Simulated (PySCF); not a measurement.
## Single-point calculation of BClF₂

System: BClF₂, multiplicity 3.
Method: M06-2X/aug-cc-pVDZ, UKS (PySCF 2.14.0).

The geometry is that of the parent species in another charge or spin state. The geometry comes from this level: PBE0-D4/def2-TZVP.

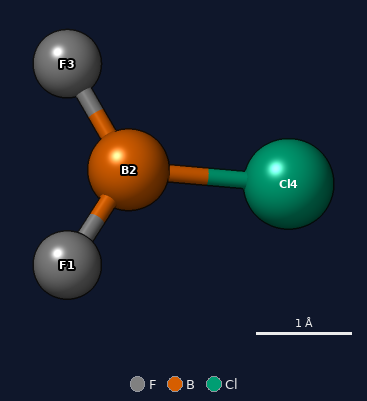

*The input geometry (ball-and-stick view, seen at a tilt; atoms are numbered from 1 in the order of the input).*

Bond lengths as drawn: B–Cl 1.74 Å and B–F 1.31 Å.

Input file (input.py)
```python
from pyscf import gto, dft

molecule = gto.M(
    atom='''
F       -0.173700      -1.254300      -0.546300
B       -0.067100      -0.041300      -0.062000
F       -1.011600       0.830100      -0.317700
Cl       1.307900       0.405300       0.905700
''',
    verbose=4,
    spin=2,
    max_memory=1860,
    basis='aug-cc-pvdz',
    charge=0,
)

ks = dft.UKS(molecule)
ks.xc = 'm06-2x'
ks.conv_tol = 1e-10
ks.grids.level = 5
ks.kernel()
if not ks.converged:
    ks = ks.newton().run(ks.mo_coeff, ks.mo_occ)

etot = ks.e_tot
print('E(%s) = %.9f' % ('M06-2X', etot))
```

Launch command:
```bash
OMP_NUM_THREADS=1 python input.py
```

Output
```
PySCF version 2.14.0

[INPUT] num. atoms = 4
[INPUT] num. electrons = 40
[INPUT] charge = 0
[INPUT] spin (= nelec alpha-beta = 2S) = 2
[INPUT] symmetry False subgroup None
[INPUT] Mole.unit = angstrom
[INPUT] Symbol           X                Y                Z      unit          X                Y                Z       unit  Magmom
[INPUT]  1 F     -0.173700000000  -1.254300000000  -0.546300000000 AA   -0.328245427837  -2.370283478042  -1.032357381850 Bohr   0.0
[INPUT]  2 B     -0.067100000000  -0.041300000000  -0.062000000000 AA   -0.126800622958  -0.078045688945  -0.117163019723 Bohr   0.0
[INPUT]  3 F     -1.011600000000   0.830100000000  -0.317700000000 AA   -1.911646947610   1.568661656001  -0.600365989774 Bohr   0.0
[INPUT]  4 Cl     1.307900000000   0.405300000000   0.905700000000 AA    2.471572798319   0.765905998286   1.711524951019 Bohr   0.0

nuclear repulsion = 142.136300820628
number of shells = 32
number of NR pGTOs = 155
number of NR cGTOs = 96
basis = aug-cc-pvdz
ecp = {}

******** <class 'pyscf.dft.uks.UKS'> ********
method = UKS
initial guess = minao
damping factor = 0
level_shift factor = 0
DIIS = <class 'pyscf.scf.diis.CDIIS'>
diis_start_cycle = 1
diis_space = 8
diis_damp = 0
SCF conv_tol = 1e-10
SCF conv_tol_grad = None
SCF max_cycles = 50
direct_scf = True
direct_scf_tol = 1e-13
number electrons alpha = 21  beta = 19
XC library pyscf.dft.libxc version 7.0.0
    S. Lehtola, C. Steigemann, M. J.T. Oliveira, and M. A.L. Marques.,  SoftwareX 7, 1–5 (2018)
XC functionals = m06-2x
    Y. Zhao and D. G. Truhlar.,  Theor. Chem. Acc. 120, 215 (2008)
    Y. Zhao and D. G. Truhlar.,  Theor. Chem. Acc. 120, 215 (2008)
radial grids:
    Treutler-Ahlrichs [JCP 102, 346 (1995); DOI:10.1063/1.469408] (M4) radial grids

becke partition: Becke, JCP 88, 2547 (1988); DOI:10.1063/1.454033
pruning grids: <function nwchem_prune>
grids dens level: 5
symmetrized grids: False
atomic radii adjust function: <function treutler_atomic_radii_adjust>
small_rho_cutoff = 0
Set gradient conv threshold to 1e-05
tot grids = 173968
init E= -685.309105216323
  alpha nocc = 21  HOMO = -0.0154021572739174  LUMO = 0.0016101348560813
  beta  nocc = 19  HOMO = -0.426921905671128  LUMO = -0.41581026242666

WARN: HOMO -0.0154021572739174 >= LUMO -0.41581026242666

cycle= 1 E= -684.393404529568  delta_E= 0.916  |g|= 0.454  |ddm|= 7.71
  alpha nocc = 21  HOMO = -0.148178543682225  LUMO = -0.0824385308298377
  beta  nocc = 19  HOMO = -0.528064919312758  LUMO = -0.440007372045949

WARN: HOMO -0.148178543682225 >= LUMO -0.440007372045949

cycle= 2 E= -684.327354629801  delta_E= 0.066  |g|= 0.679  |ddm|=  5.3
  alpha nocc = 21  HOMO = -0.121182346948767  LUMO = -0.0484154051391538
  beta  nocc = 19  HOMO = -0.564691066784218  LUMO = -0.364325853754629

WARN: HOMO -0.121182346948767 >= LUMO -0.364325853754629

cycle= 3 E= -684.505882015202  delta_E= -0.179  |g|= 0.0684  |ddm|= 0.699
  alpha nocc = 21  HOMO = -0.115004350802085  LUMO = -0.0209369982614227
  beta  nocc = 19  HOMO = -0.538592525058069  LUMO = -0.328926245340921

WARN: HOMO -0.115004350802085 >= LUMO -0.328926245340921

cycle= 4 E= -684.509046690779  delta_E= -0.00316  |g|= 0.0188  |ddm|= 0.605
  alpha nocc = 21  HOMO = -0.118659868330798  LUMO = -0.0210960375208158
  beta  nocc = 19  HOMO = -0.534991146313741  LUMO = -0.317918574388549

WARN: HOMO -0.118659868330798 >= LUMO -0.317918574388549

cycle= 5 E= -684.510139356076  delta_E= -0.00109  |g|= 0.00875  |ddm|= 0.561
  alpha nocc = 21  HOMO = -0.118300688063813  LUMO = -0.0197463349275893
  beta  nocc = 19  HOMO = -0.534690284248585  LUMO = -0.316537228682956

WARN: HOMO -0.118300688063813 >= LUMO -0.316537228682956

cycle= 6 E= -684.510373165642  delta_E= -0.000234  |g|= 0.00407  |ddm|= 0.202
  alpha nocc = 21  HOMO = -0.117992677101739  LUMO = -0.0200256927308589
  beta  nocc = 19  HOMO = -0.533701047866486  LUMO = -0.31526280611403

WARN: HOMO -0.117992677101739 >= LUMO -0.31526280611403

cycle= 7 E= -684.510425673874  delta_E= -5.25e-05  |g|= 0.00154  |ddm|= 0.109
  alpha nocc = 21  HOMO = -0.118028140767516  LUMO = -0.019996530629208
  beta  nocc = 19  HOMO = -0.534176717620194  LUMO = -0.315664589896886

WARN: HOMO -0.118028140767516 >= LUMO -0.315664589896886

cycle= 8 E= -684.510433357531  delta_E= -7.68e-06  |g|= 0.000656  |ddm|= 0.0388
  alpha nocc = 21  HOMO = -0.11803220188721  LUMO = -0.0200042615336837
  beta  nocc = 19  HOMO = -0.534090274172952  LUMO = -0.315545608505384

WARN: HOMO -0.11803220188721 >= LUMO -0.315545608505384

cycle= 9 E= -684.510435653869  delta_E= -2.3e-06  |g|= 0.00049  |ddm|= 0.0101
  alpha nocc = 21  HOMO = -0.118037721020567  LUMO = -0.0200440305490446
  beta  nocc = 19  HOMO = -0.53413366444266  LUMO = -0.315592315552577

WARN: HOMO -0.118037721020567 >= LUMO -0.315592315552577

cycle= 10 E= -684.510437284756  delta_E= -1.63e-06  |g|= 0.000544  |ddm|= 0.00592
  alpha nocc = 21  HOMO = -0.118038839945632  LUMO = -0.0200356649207389
  beta  nocc = 19  HOMO = -0.53412777524409  LUMO = -0.315581297383627

WARN: HOMO -0.118038839945632 >= LUMO -0.315581297383627

cycle= 11 E= -684.510436544518  delta_E= 7.4e-07  |g|= 0.000518  |ddm|= 0.00251
  alpha nocc = 21  HOMO = -0.118038519151217  LUMO = -0.0199961731904423
  beta  nocc = 19  HOMO = -0.534081716517279  LUMO = -0.315530848091522

WARN: HOMO -0.118038519151217 >= LUMO -0.315530848091522

cycle= 12 E= -684.510433441206  delta_E= 3.1e-06  |g|= 0.000292  |ddm|= 0.0163
  alpha nocc = 21  HOMO = -0.11805618036402  LUMO = -0.0200365675622232
  beta  nocc = 19  HOMO = -0.534145504065412  LUMO = -0.315594853387728

WARN: HOMO -0.11805618036402 >= LUMO -0.315594853387728

cycle= 13 E= -684.510433054723  delta_E= 3.86e-07  |g|= 0.00015  |ddm|= 0.00791
  alpha nocc = 21  HOMO = -0.118046837725348  LUMO = -0.0200844980072619
  beta  nocc = 19  HOMO = -0.534179828309309  LUMO = -0.315638710700615

WARN: HOMO -0.118046837725348 >= LUMO -0.315638710700615

cycle= 14 E= -684.510433185825  delta_E= -1.31e-07  |g|= 0.000108  |ddm|= 0.00439
  alpha nocc = 21  HOMO = -0.118066351509456  LUMO = -0.020183429064101
  beta  nocc = 19  HOMO = -0.534267088178672  LUMO = -0.315733958320948

WARN: HOMO -0.118066351509456 >= LUMO -0.315733958320948

cycle= 15 E= -684.510433280915  delta_E= -9.51e-08  |g|= 4.59e-05  |ddm|= 0.00527
  alpha nocc = 21  HOMO = -0.118076449541961  LUMO = -0.0202078585052456
  beta  nocc = 19  HOMO = -0.534294189943428  LUMO = -0.3157643200428

WARN: HOMO -0.118076449541961 >= LUMO -0.3157643200428

cycle= 16 E= -684.510433299174  delta_E= -1.83e-08  |g|= 2.51e-05  |ddm|= 0.00202
  alpha nocc = 21  HOMO = -0.118083995641617  LUMO = -0.0202301860316449
  beta  nocc = 19  HOMO = -0.534315782350258  LUMO = -0.315788512960549

WARN: HOMO -0.118083995641617 >= LUMO -0.315788512960549

cycle= 17 E= -684.510433305609  delta_E= -6.44e-09  |g|= 7.43e-06  |ddm|= 0.00157
  alpha nocc = 21  HOMO = -0.118085528764454  LUMO = -0.0202344606405225
  beta  nocc = 19  HOMO = -0.53432234876388  LUMO = -0.315795552220032

WARN: HOMO -0.118085528764454 >= LUMO -0.315795552220032

cycle= 18 E= -684.510433306013  delta_E= -4.04e-10  |g|= 2.89e-06  |ddm|= 0.000319
  alpha nocc = 21  HOMO = -0.118085742763381  LUMO = -0.0202349203463825
  beta  nocc = 19  HOMO = -0.534322215213069  LUMO = -0.315795440697632

WARN: HOMO -0.118085742763381 >= LUMO -0.315795440697632

cycle= 19 E= -684.510433306052  delta_E= -3.88e-11  |g|= 2e-06  |ddm|= 5.54e-05
  alpha nocc = 21  HOMO = -0.118085999147663  LUMO = -0.0202352802564096
  beta  nocc = 19  HOMO = -0.534323010865671  LUMO = -0.315796252523283
```

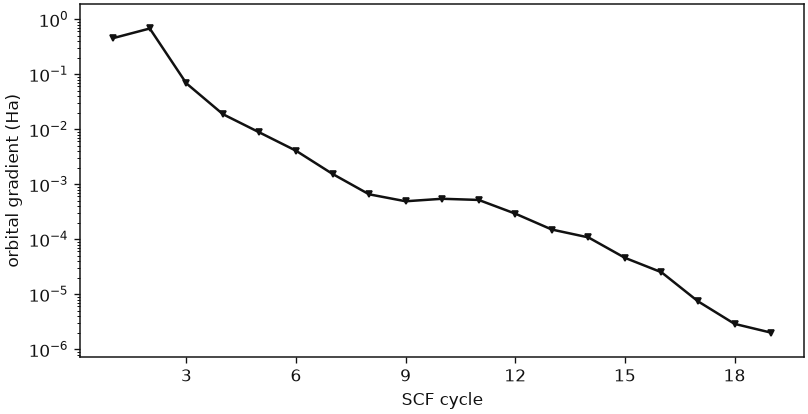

*Convergence of the self-consistent field: orbital gradient against the SCF cycle.*

The residual falls almost steadily, with no more than small rises.

```
WARN: HOMO -0.118085999147663 >= LUMO -0.315796252523283

Extra cycle  E= -684.510433306065  delta_E= -1.35e-11  |g|= 2.07e-06  |ddm|= 2.05e-05
converged SCF energy = -684.510433306065  <S^2> = 2.0038471  2S+1 = 3.0025637
E(M06-2X) = -684.510433306
```

Results in brief

```csv
quantity,value
outcome,converged
total energy,−684.510433 hartree
basis functions,96
⟨S²⟩,2.004
dipole moment,0.66 D
hardware,"1 thread of Intel Xeon (Granite Rapids), 12 GiB of memory available, shared host"
wall time,64 s
peak memory,0.55 GiB
```

Remarks

Further notes kept with the run: logged alpha LUMO and gap are faulty.
